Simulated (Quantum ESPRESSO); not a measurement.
# Angle-resolved view of bilayer GeS, part 7 of 9

Wanted: the bands by layer, the work function or ionisation potential, and valence spectra of bilayer GeS.

Quantum ESPRESSO 7.5; DFT, PBEsol, plane waves, ultrasoft GBRV pseudopotentials, scalar-relativistic (the session's first sound run).

So far. Step 2 (The crystal that the slab is cut from: self-consistent …): At this level the gap is 1.05 eV on the k-mesh of the self-consistent run, which can miss the band edges.

**8. Projected DOS and spectra (continued)**

Maxima picked by a test of local sharpness, so broad peaks and shoulders can be missing; peaks within 0.45 eV of a curve's cut are left out. Valence peaks, by row:

| photon energy (eV) | binding energy (eV) | height (% of the maximum within 13 eV) | main shell | its share (%) |
| --- | --- | --- | --- | --- |
| 21.2 | 7.803 | 24.42 | S 3p | 89.6 |
| 21.2 | 3.653 | 86.98 | S 3p | 76.22 |
| 21.2 | 2.253 | 100 | S 3p | 83.9 |
| 21.2 | 1.053 | 78.55 | S 3p | 74.44 |
| 40.8 | 24.2 | 282.7 | Ge 3d | 99.79 |
| 40.8 | 12.65 | 100 | S 3s | 89.03 |
| 40.8 | 7.803 | 54.71 | Ge 4s | 51 |
| 40.8 | 3.653 | 60.11 | S 3p | 64.23 |
| 40.8 | 2.553 | 66.81 | S 3p | 70.45 |
| 40.8 | 1.053 | 66.67 | S 3p | 51.34 |
| 900 | 24.2 | 1220 | Ge 3d | 99.95 |
| 900 | 12.65 | 100 | S 3s | 78.52 |
| 900 | 7.853 | 70.07 | Ge 4s | 58.98 |
| 900 | 3.653 | 65.45 | S 3p | 54.84 |
| 900 | 2.553 | 70.28 | S 3p | 62.64 |
| 900 | 1.053 | 76.47 | S 3p | 41.36 |
| 1487 | 24.2 | 670.6 | Ge 3d | 99.91 |
| 1487 | 12.65 | 100 | S 3s | 81.94 |
| 1487 | 7.853 | 73.11 | Ge 4s | 68.82 |
| 1487 | 3.703 | 52.35 | S 3p | 43.63 |
| 1487 | 2.603 | 54.31 | S 3p | 51.41 |
| 1487 | 1.003 | 69.09 | Ge 4s | 40.77 |
| 5415 | 24.2 | 102.7 | Ge 3d | 99.4 |
| 5415 | 12.65 | 100 | S 3s | 84.12 |
| 5415 | 7.853 | 98.66 | Ge 4s | 85.32 |
| 5415 | 3.703 | 32.31 | Ge 4p | 35.34 |
| 5415 | 2.653 | 31.2 | Ge 4s | 31.43 |
| 5415 | 1.003 | 66.35 | Ge 4s | 71.05 |

The intensity has structure finer than the step of the table below, so its rows give means over 2 eV, whole bins alone (the curve runs from -24.6 to 1.47 eV). Peaks (eV: height): Ge K-beta valence -12.9: 27.8, -3.2: 100.0; Ge K-beta valence, E along x -12.7: 30.7, -3.5: 107; Ge K-beta valence, E along y -13.0: 26.4, -2.9: 102; Ge K-beta valence, E along z -1.2: 114; Ge L3-N1 -7.9: 99.9, -0.8: 55.3.

Shapes are the site's partial DOS without matrix elements, which overweights lines from ligand s bands. Table of intensity by emission energy less the core level's binding energy, zero at the valence-band maximum; means over each step; 7 of 10 lines; values in % of the unpolarised maximum:

| emission energy less the core level's binding energy (eV) | Ge K-beta valence | Ge K-beta valence, E along x | Ge K-beta valence, E along y | Ge K-beta valence, E along z | Ge L3-N1 | S K-beta | S K-beta, E along x |
| --- | --- | --- | --- | --- | --- | --- | --- |
| -22 | 1.53 | 1.53 | 1.51 | 1.55 | 0.714 | 0.269 | 0.270 |
| -20 | 2.23 | 2.24 | 2.19 | 2.26 | 1.06 | 0.327 | 0.328 |
| -18 | 3.77 | 3.78 | 3.70 | 3.83 | 1.83 | 0.451 | 0.452 |
| -16 | 8.36 | 8.30 | 8.21 | 8.58 | 4.67 | 0.752 | 0.742 |
| -14 | 21.4 | 22.1 | 20.9 | 21.2 | 15.2 | 1.84 | 1.79 |
| -12 | 22.8 | 25.7 | 21.2 | 21.6 | 13.9 | 2.35 | 2.33 |
| -10 | 14.3 | 15.1 | 13.7 | 14.2 | 22.7 | 5.33 | 5.66 |
| -8 | 20.8 | 20.8 | 20.6 | 20.9 | 83.8 | 21.9 | 24.1 |
| -6 | 41.5 | 43.3 | 41.9 | 39.4 | 41.1 | 22.8 | 22.9 |
| -4 | 90.2 | 96.9 | 90.6 | 83.1 | 21.8 | 71.2 | 72.1 |
| -2 | 92.5 | 76.2 | 96.7 | 105 | 32.7 | 87.7 | 87.0 |
| 0 | 50.0 | 26.5 | 51.7 | 71.6 | 31.4 | 36.5 | 26.3 |

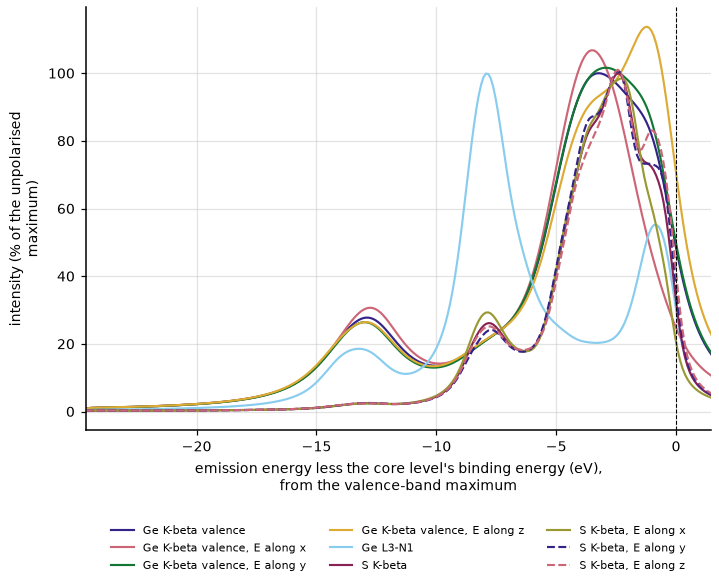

Intensity, plotted against emission energy less the core level's binding energy.

Shapes are the site's partial DOS without matrix elements, which overweights lines from ligand s bands. Emission peaks, by row:

| line | energy (eV) | height (%) |
| --- | --- | --- |
| Ge K-beta valence | -12.9 | 27.77 |
| Ge K-beta valence | -3.253 | 100 |
| Ge K-beta valence, E along x | -12.75 | 30.68 |
| Ge K-beta valence, E along x | -3.503 | 106.8 |
| Ge K-beta valence, E along y | -13 | 26.41 |
| Ge K-beta valence, E along y | -2.953 | 101.6 |
| Ge K-beta valence, E along z | -12.95 | 26.44 |
| Ge K-beta valence, E along z | -1.203 | 113.7 |
| Ge L3-N1 | -13.25 | 18.54 |
| Ge L3-N1 | -7.903 | 100 |
| Ge L3-N1 | -0.8531 | 55.31 |
| S K-beta | -7.803 | 26.16 |
| S K-beta | -2.403 | 100 |
| S K-beta, E along x | -7.853 | 29.34 |
| S K-beta, E along x | -2.253 | 98.51 |
| S K-beta, E along y | -7.703 | 24.15 |
| S K-beta, E along y | -2.403 | 100.8 |
| S K-beta, E along z | -7.803 | 25.19 |
| S K-beta, E along z | -2.403 | 101 |
| S K-beta, E along z | -1.003 | 83.16 |
| S L2,3 | -12.65 | 100 |
| S L2,3 | -7.553 | 13.79 |
| S L2,3 | -2.753 | 5.338 |

Recipe: projected DOS times atomic cross section and asymmetry factor (linear light, 30° from the polarisation), occupied states only, a Lorentzian width of 0.05 eV growing by 0.08 eV per eV of binding energy, and a resolution of 0.3 eV. Each atom is damped by exp[−depth/(λ cos θ)], θ = 45° from the normal, λ from the universal curve. Curves are cut 10 eV under the photon energy, above any shell that the free atom's threshold puts out of reach, or at the lower edge of the window: 11.2 eV at 21.2 eV, 24.7 eV at 40.8 eV, 24.7 eV at 900 eV, 24.7 eV at 1486.7 eV and 24.7 eV at 5414.7 eV. Matrix elements of the solid and inelastic losses aren't modelled, nor non-dipole terms, which matter above 3 keV.

Share of each shell in the spectrum's area (%), by photon energy:

| shell | 21.2 eV | 40.8 eV | 900 eV | 1486.7 eV | 5414.7 eV |
| --- | --- | --- | --- | --- | --- |
| Ge 3d | 0.0 | 45.7 | 77.4 | 66.2 | 22.6 |
| Ge 4s | 0.0 | 8.9 | 5.3 | 10.0 | 37.7 |
| Ge 4p | 20.7 | 5.9 | 3.1 | 4.7 | 7.0 |
| S 3s | 0.0 | 22.1 | 7.8 | 12.6 | 29.1 |
| S 3p | 79.3 | 17.4 | 6.4 | 6.4 | 3.6 |

**9. Bands by layer**

The bands are solved at chosen points on the fixed potential, and their plane-wave coefficients give each state's share by layer.

bands.in

```
&control
  calculation = 'bands'
  prefix = 'pes'
  outdir = './tmp'
  pseudo_dir = './pp'
  verbosity = 'high'
/
&system
  ibrav = 0
  nat = 8
  ntyp = 2
  ecutwfc = 40.0
  ecutrho = 200.0
  occupations = 'smearing'
  nbnd = 51
  smearing = 'fd'
  degauss = 0.00147
/
&electrons
  conv_thr = 4.8e-08
  mixing_beta = 0.3
  electron_maxstep = 120
  mixing_mode = 'local-TF'
  diago_full_acc = .true.
/
ATOMIC_SPECIES
Ge 72.6300 ge_pbesol_v1.4.uspp.F.UPF
S 32.0600 s_pbesol_v1.4.uspp.F.UPF
CELL_PARAMETERS angstrom
 3.645999740 0.000000000 0.000000000
 0.000000000 4.298998300 0.000000000
 0.000000000 0.000000000 22.921539940
ATOMIC_POSITIONS crystal
Ge 0.750000000 0.879768170 0.666111500
S 0.250000000 0.502396450 0.656122480
S 0.750000000 0.002701930 0.564058010
Ge 0.250000000 0.377970730 0.553094230
Ge 0.750000000 0.622029270 0.446905770
S 0.250000000 0.997298070 0.435941990
S 0.750000000 0.497603550 0.343877520
Ge 0.250000000 0.120231830 0.333888500
K_POINTS crystal
48
 0.50000000 0.00000000 0.00000000 1
 0.45833333 0.00000000 0.00000000 1
 0.41666667 0.00000000 0.00000000 1
 0.37500000 0.00000000 0.00000000 1
 0.33333333 0.00000000 0.00000000 1
 0.29166667 0.00000000 0.00000000 1
 ! [... 40 more points ...]
 0.50000000 0.08333333 0.00000000 1
 0.50000000 0.04166667 0.00000000 1
```

Run with:

```
> OMP_NUM_THREADS=1 mpirun -n 4 pw.x -nk 4 -in bands.in > bands.out
```

The program printed:

```text
[banner, memory and clock lines left out]
Program PWSCF v.7.5 starts

          URL

     Atomic positions and unit cell read from directory:
     ./tmp/pes.save/

     Message from routine setup:
     using ibrav=0 with symmetry is DISCOURAGED, use correct ibrav instead

     G-vector sticks info

     bravais-lattice index     =            0
     lattice parameter (alat)  =       6.8899  a.u.
     unit-cell volume          =    2424.5118 (a.u.)^3
     number of atoms/cell      =            8
     number of atomic types    =            2
     number of electrons       =        80.00
     number of Kohn-Sham states=           51
     kinetic-energy cutoff     =      40.0000  Ry
     charge density cutoff     =     200.0000  Ry
     Exchange-correlation= SLA  PW   PSX  PSC
                           (   1   4  10   8   0   0   0)

     celldm(1)=   6.889941  celldm(2)=   0.000000  celldm(3)=   0.000000
     celldm(4)=   0.000000  celldm(5)=   0.000000  celldm(6)=   0.000000

     crystal axes: (cart. coord. in units of alat)
               a(1) = (   1.000000   0.000000   0.000000 )
               a(2) = (   0.000000   1.179100   0.000000 )
               a(3) = (   0.000000   0.000000   6.286764 )

     reciprocal axes: (cart. coord. in units 2 pi/alat)
               b(1) = (  1.000000  0.000000  0.000000 )
               b(2) = (  0.000000  0.848104  0.000000 )
               b(3) = (  0.000000  0.000000  0.159064 )

     PseudoPot. # 1 for Ge read from file:
     ./pp/ge_pbesol_v1.4.uspp.F.UPF
     Pseudo is Ultrasoft + core correction, Zval = 14.0
     Generated by new atomic code, or converted to UPF format
     Using radial grid of  873 points,  6 beta functions with:
                l(1) =   0
                l(2) =   0
                l(3) =   1
                l(4) =   1
                l(5) =   2
                l(6) =   2
     Q(r) pseudized with  8 coefficients,  rinner =    1.400   1.400   1.400
                                                       1.400   1.400

     PseudoPot. # 2 for S  read from file:
     ./pp/s_pbesol_v1.4.uspp.F.UPF
     Pseudo is Ultrasoft + core correction, Zval =  6.0
     Generated by new atomic code, or converted to UPF format
     Using radial grid of  907 points,  6 beta functions with:
                l(1) =   0
                l(2) =   0
                l(3) =   1
                l(4) =   1
                l(5) =   2
                l(6) =   2
     Q(r) pseudized with  8 coefficients,  rinner =    1.300   1.300   1.300
                                                       1.300   1.300

     atomic species   valence    mass     pseudopotential
     Ge               14.00    72.63000     Ge( 1.00)
     S                 6.00    32.06000     S ( 1.00)

      4 Sym. Ops., with inversion, found ( 2 have fractional translation)

                                    s                        frac. trans.

      isym =  1     identity

 cryst.   s( 1) = (     1          0          0      )
                  (     0          1          0      )
                  (     0          0          1      )

 cart.    s( 1) = (  1.0000000  0.0000000  0.0000000 )
                  (  0.0000000  1.0000000  0.0000000 )
                  (  0.0000000  0.0000000  1.0000000 )

      isym =  2     180 deg rotation - cart. axis [1,0,0]

 cryst.   s( 2) = (     1          0          0      )    f =(  0.5000000 )
                  (     0         -1          0      )       (  0.0000000 )
                  (     0          0         -1      )       (  0.0000000 )

 cart.    s( 2) = (  1.0000000  0.0000000  0.0000000 )    f =(  0.5000000 )
                  (  0.0000000 -1.0000000  0.0000000 )       (  0.0000000 )
                  (  0.0000000  0.0000000 -1.0000000 )       (  0.0000000 )

      isym =  3     inversion

 cryst.   s( 3) = (    -1          0          0      )
                  (     0         -1          0      )
                  (     0          0         -1      )

 cart.    s( 3) = ( -1.0000000  0.0000000  0.0000000 )
                  (  0.0000000 -1.0000000  0.0000000 )
                  (  0.0000000  0.0000000 -1.0000000 )

      isym =  4     inv. 180 deg rotation - cart. axis [1,0,0]

 cryst.   s( 4) = (    -1          0          0      )    f =(  0.5000000 )
                  (     0          1          0      )       (  0.0000000 )
                  (     0          0          1      )       (  0.0000000 )

 cart.    s( 4) = ( -1.0000000  0.0000000  0.0000000 )    f =(  0.5000000 )
                  (  0.0000000  1.0000000  0.0000000 )       (  0.0000000 )
                  (  0.0000000  0.0000000  1.0000000 )       (  0.0000000 )

   Cartesian axes

     site n.     atom                  positions (alat units)
         1        Ge     tau(   1) = (   0.7500000   1.0373347   4.1876858  )
         2        S      tau(   2) = (   0.2500000   0.5923757   4.1248872  )
         3        S      tau(   3) = (   0.7500000   0.0031858   3.5460996  )
         4        Ge     tau(   4) = (   0.2500000   0.4456653   3.4771729  )
         5        Ge     tau(   5) = (   0.7500000   0.7334347   2.8095911  )
         6        S      tau(   6) = (   0.2500000   1.1759142   2.7406644  )
         7        S      tau(   7) = (   0.7500000   0.5867243   2.1618768  )
         8        Ge     tau(   8) = (   0.2500000   0.1417654   2.0990782  )

   Crystallographic axes

     site n.     atom                  positions (cryst. coord.)
         1        Ge     tau(   1) = (  0.7500000  0.8797682  0.6661115  )
         2        S      tau(   2) = (  0.2500000  0.5023964  0.6561225  )
         3        S      tau(   3) = (  0.7500000  0.0027019  0.5640580  )
         4        Ge     tau(   4) = (  0.2500000  0.3779707  0.5530942  )
         5        Ge     tau(   5) = (  0.7500000  0.6220293  0.4469058  )
         6        S      tau(   6) = (  0.2500000  0.9972981  0.4359420  )
         7        S      tau(   7) = (  0.7500000  0.4976036  0.3438775  )
         8        Ge     tau(   8) = (  0.2500000  0.1202318  0.3338885  )

     number of k points=    48  Fermi-Dirac smearing, width (Ry)=  0.0015
                       cart. coord. in units 2pi/alat
        k(    1) = (   0.5000000   0.0000000   0.0000000), wk =   0.0416667
        k(    2) = (   0.4583333   0.0000000   0.0000000), wk =   0.0416667
        k(    3) = (   0.4166667   0.0000000   0.0000000), wk =   0.0416667
        k(    4) = (   0.3750000   0.0000000   0.0000000), wk =   0.0416667
        k(    5) = (   0.3333333   0.0000000   0.0000000), wk =   0.0416667
        k(    6) = (   0.2916667   0.0000000   0.0000000), wk =   0.0416667
        k(    7) = (   0.2500000   0.0000000   0.0000000), wk =   0.0416667
        k(    8) = (   0.2083333   0.0000000   0.0000000), wk =   0.0416667
        k(    9) = (   0.1666667   0.0000000   0.0000000), wk =   0.0416667
        k(   10) = (   0.1250000   0.0000000   0.0000000), wk =   0.0416667
        k(   11) = (   0.0833333   0.0000000   0.0000000), wk =   0.0416667
        k(   12) = (   0.0416667   0.0000000   0.0000000), wk =   0.0416667
        k(   13) = (   0.0000000   0.0000000   0.0000000), wk =   0.0416667
        k(   14) = (   0.0000000   0.0353377   0.0000000), wk =   0.0416667
        k(   15) = (   0.0000000   0.0706754   0.0000000), wk =   0.0416667
        k(   16) = (   0.0000000   0.1060131   0.0000000), wk =   0.0416667
[...]
cryst. coord.
[...]
k(   41) = (   0.5000000   0.3333333   0.0000000), wk =   0.0416667
        k(   42) = (   0.5000000   0.2916667   0.0000000), wk =   0.0416667
        k(   43) = (   0.5000000   0.2500000   0.0000000), wk =   0.0416667
        k(   44) = (   0.5000000   0.2083333   0.0000000), wk =   0.0416667
        k(   45) = (   0.5000000   0.1666667   0.0000000), wk =   0.0416667
        k(   46) = (   0.5000000   0.1250000   0.0000000), wk =   0.0416667
        k(   47) = (   0.5000000   0.0833333   0.0000000), wk =   0.0416667
        k(   48) = (   0.5000000   0.0416667   0.0000000), wk =   0.0416667

     Dense  grid:   115713 G-vectors     FFT dimensions: (  32,  40, 200)

     Smooth grid:    82869 G-vectors     FFT dimensions: (  30,  36, 180)

     Dynamical RAM for                 wfc:       8.06 MB

     Dynamical RAM for     wfc (w. buffer):       8.06 MB

     Dynamical RAM for           str. fact:       3.53 MB

     Dynamical RAM for           local pot:       0.00 MB

     Dynamical RAM for          nlocal pot:      22.76 MB

     Dynamical RAM for                qrad:       2.27 MB

     Dynamical RAM for          rho,v,vnew:      11.16 MB

     Dynamical RAM for           G-vectors:       7.25 MB

     Dynamical RAM for          h,s,v(r/c):       0.48 MB

     Dynamical RAM for          <psi|beta>:       0.11 MB

     Dynamical RAM for                 psi:      16.12 MB

     Dynamical RAM for                hpsi:      16.12 MB

     Dynamical RAM for                spsi:      16.12 MB

     Dynamical RAM for      wfcinit/wfcrot:      16.18 MB

     Dynamical RAM for           addusdens:      85.19 MB

     The potential is recalculated from file :
     ./tmp/pes.save/charge-density

     negative rho (up, down):  7.408E-05 0.000E+00
     Starting wfcs are   52 randomized atomic wfcs

     Band Structure Calculation
     Davidson diagonalization with overlap

     Computing kpt #:     1  of    12 on this pool

     Computing kpt #:     2  of    12 on this pool

     Computing kpt #:     3  of    12 on this pool

     Computing kpt #:     4  of    12 on this pool

     Computing kpt #:     5  of    12 on this pool

     Computing kpt #:     6  of    12 on this pool

     Computing kpt #:     7  of    12 on this pool

     Computing kpt #:     8  of    12 on this pool

     Computing kpt #:     9  of    12 on this pool

     Computing kpt #:    10  of    12 on this pool

     Computing kpt #:    11  of    12 on this pool

     Computing kpt #:    12  of    12 on this pool

     ethr =  6.00E-11,  avg # of iterations = 55.5

     End of band structure calculation

          k = 0.5000 0.0000 0.0000 ( 10370 PWs)   bands (ev):

   -23.6506 -23.6506 -23.6336 -23.6336 -23.6161 -23.6161 -23.6057 -23.6057
   -23.5820 -23.5820 -23.5690 -23.5690 -23.5554 -23.5554 -23.5335 -23.5335
   -23.5261 -23.5261 -23.5051 -23.5051 -12.2231 -12.2231 -11.9917 -11.9917
    -7.8044  -7.8044  -7.2850  -7.2850  -3.0243  -3.0243  -2.5902  -2.5902
    -1.9674  -1.9674  -1.5276  -1.5276  -0.7208  -0.7208  -0.4429  -0.4429
     2.3056   2.3056   2.4957   2.4957   3.0368   3.0368   3.4765   3.4765
     4.2833   4.2833   5.3668

          k = 0.4583 0.0000 0.0000 ( 10348 PWs)   bands (ev):

   -23.6507 -23.6503 -23.6341 -23.6335 -23.6166 -23.6156 -23.6068 -23.6046
   -23.5824 -23.5818 -23.5689 -23.5689 -23.5556 -23.5556 -23.5336 -23.5335
   -23.5260 -23.5260 -23.5052 -23.5052 -12.4027 -12.2467 -11.9414 -11.8856
    -7.9659  -7.6059  -7.4356  -7.0484  -3.1538  -2.9742  -2.6685  -2.5666
    -2.0009  -1.8972  -1.6439  -1.4632  -0.7764  -0.6199  -0.4606  -0.3780
     2.2365   2.3165   2.4626   2.6407   2.8964   3.2411   3.4258   3.6694
     4.1114   4.4690   5.2587

          k = 0.4167 0.0000 0.0000 ( 10364 PWs)   bands (ev):

   -23.6505 -23.6496 -23.6351 -23.6339 -23.6169 -23.6150 -23.6077 -23.6034
   -23.5829 -23.5818 -23.5686 -23.5686 -23.5562 -23.5562 -23.5336 -23.5336
   -23.5258 -23.5258 -23.5055 -23.5055 -12.6150 -12.4133 -11.7939 -11.7939
    -8.0553  -7.6198  -7.2517  -6.7645  -3.3309  -3.0078  -2.7767  -2.6029
[...]
4.1130   4.5667   5.2592

          k = 0.3750 0.0000 0.0000 ( 10384 PWs)   bands (ev):

[...]
4.3961   4.5409   5.3933

          k = 0.3333 0.0000 0.0000 ( 10384 PWs)   bands (ev):

[...]
4.6781   4.8097   5.5777

          k = 0.2917 0.0000 0.0000 ( 10366 PWs)   bands (ev):

[...]
5.0326   5.2711   5.7417

          k = 0.2500 0.0000 0.0000 ( 10366 PWs)   bands (ev):

[...]
5.2956   5.7412   5.8454

          k = 0.2083 0.0000 0.0000 ( 10344 PWs)   bands (ev):

[...]
5.4539   5.7286   5.8165

          k = 0.1667 0.0000 0.0000 ( 10348 PWs)   bands (ev):

[...]
5.5711   5.6756   5.7081

          k = 0.1250 0.0000 0.0000 ( 10352 PWs)   bands (ev):

[...]
5.4463   5.5829   5.9929

          k = 0.0833 0.0000 0.0000 ( 10346 PWs)   bands (ev):

[...]
5.3535   5.4973   6.2815

          k = 0.0417 0.0000 0.0000 ( 10323 PWs)   bands (ev):

[...]
5.2952   5.4363   6.2994

          k = 0.0000 0.0000 0.0000 ( 10311 PWs)   bands (ev):

[...]
5.2707   5.4118   6.2784

          k = 0.0000 0.0353 0.0000 ( 10327 PWs)   bands (ev):

[...]
5.2804   5.4289   6.2829

          k = 0.0000 0.0707 0.0000 ( 10319 PWs)   bands (ev):

[...]
5.3101   5.4788   6.2911

          k = 0.0000 0.1060 0.0000 ( 10315 PWs)   bands (ev):

[...]
5.3608   5.5576   6.1515

[...]
k = 0.5000 0.2827 0.0000 ( 10378 PWs)   bands (ev):

[...]
6.1342   6.1342   6.8753

          k = 0.5000 0.2474 0.0000 ( 10382 PWs)   bands (ev):

[...]
5.7290   5.7290   6.4749

          k = 0.5000 0.2120 0.0000 ( 10366 PWs)   bands (ev):

[...]
5.2715   5.2715   6.0335

          k = 0.5000 0.1767 0.0000 ( 10380 PWs)   bands (ev):

[...]
4.9358   4.9358   5.6084

          k = 0.5000 0.1414 0.0000 ( 10368 PWs)   bands (ev):

[...]
4.7507   4.7507   5.3358

          k = 0.5000 0.1060 0.0000 ( 10372 PWs)   bands (ev):

[...]
4.3979   4.3979   5.2919

          k = 0.5000 0.0707 0.0000 ( 10392 PWs)   bands (ev):

[...]
-2.1438  -2.1438  -1.5617  -1.5617  -0.7492  -0.7492  -0.3677  -0.3677
     2.2167   2.2167   2.5242   2.5242   3.3956   3.3956   3.9774   3.9774
     4.3099   4.3099   5.3228

          k = 0.5000 0.0353 0.0000 ( 10382 PWs)   bands (ev):

   -23.6507 -23.6507 -23.6336 -23.6336 -23.6161 -23.6161 -23.6057 -23.6057
   -23.5820 -23.5820 -23.5691 -23.5691 -23.5554 -23.5554 -23.5335 -23.5335
   -23.5261 -23.5261 -23.5051 -23.5051 -12.2190 -12.2190 -11.9880 -11.9880
    -7.7976  -7.7976  -7.2819  -7.2819  -3.0537  -3.0537  -2.6353  -2.6353
    -2.0237  -2.0237  -1.5269  -1.5269  -0.7247  -0.7247  -0.4219  -0.4219
     2.2638   2.2638   2.4980   2.4980   3.1208   3.1208   3.6336   3.6336
     4.2900   4.2900   5.3546

     XML data file, pseudopotentials, collected wavefunctions

                                        0.00s GPU  (     746 calls)
```

The job ended after 1.9 min (4 MPI ranks of Intel Xeon Platinum 8488C (Sapphire Rapids), shared host; 7.7 min of CPU time).

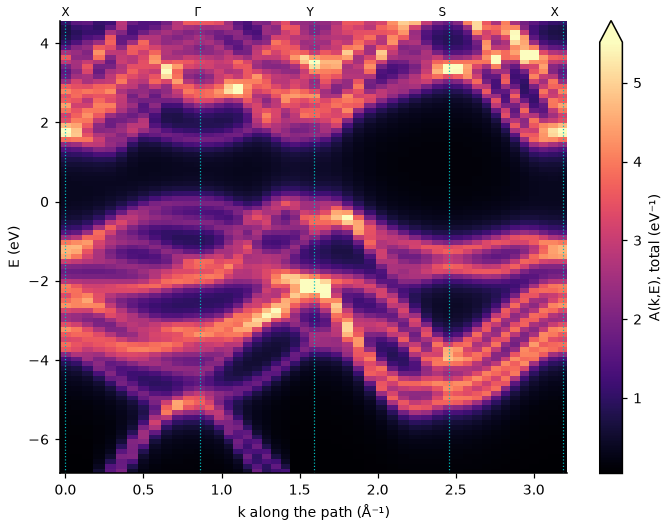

A(k,E), total over k along the path and E. Zero: valence-band maximum.

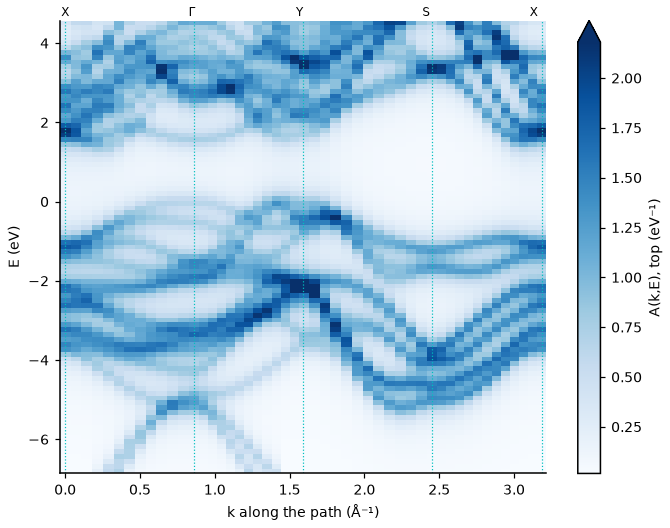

A(k,E), top over k along the path and E. Zero: valence-band maximum.

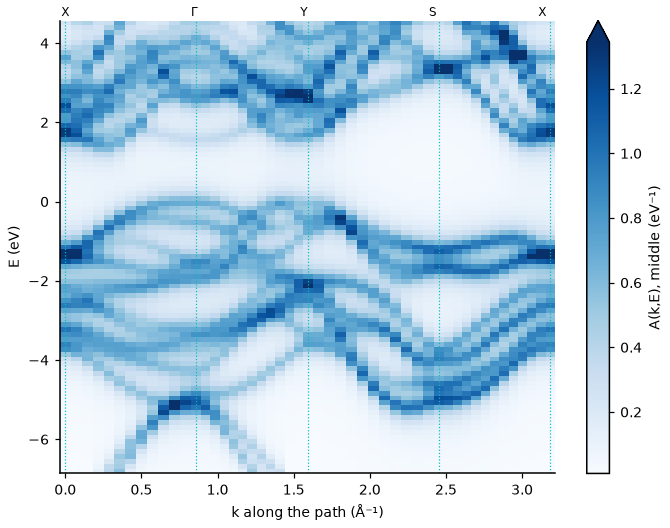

A(k,E), middle over k along the path and E. Zero: valence-band maximum.

(Part 7 of 9 ends here.)

[Logs are printed without paths, hosts, clocks, repeated set-up lines and the standing remarks that a program may print on its own settings, such as how far it seeks lower states.]

[Hosts, paths, dates, database ids (printed as entryN), source tags and the programs' standing remarks are cut or masked in the printed files.]

[Maps of the electrostatic potential energy from the unnamed code leave out the sawtooth potential of an applied field or a dipole correction, so their vacuum need not be flat; work functions include it.]
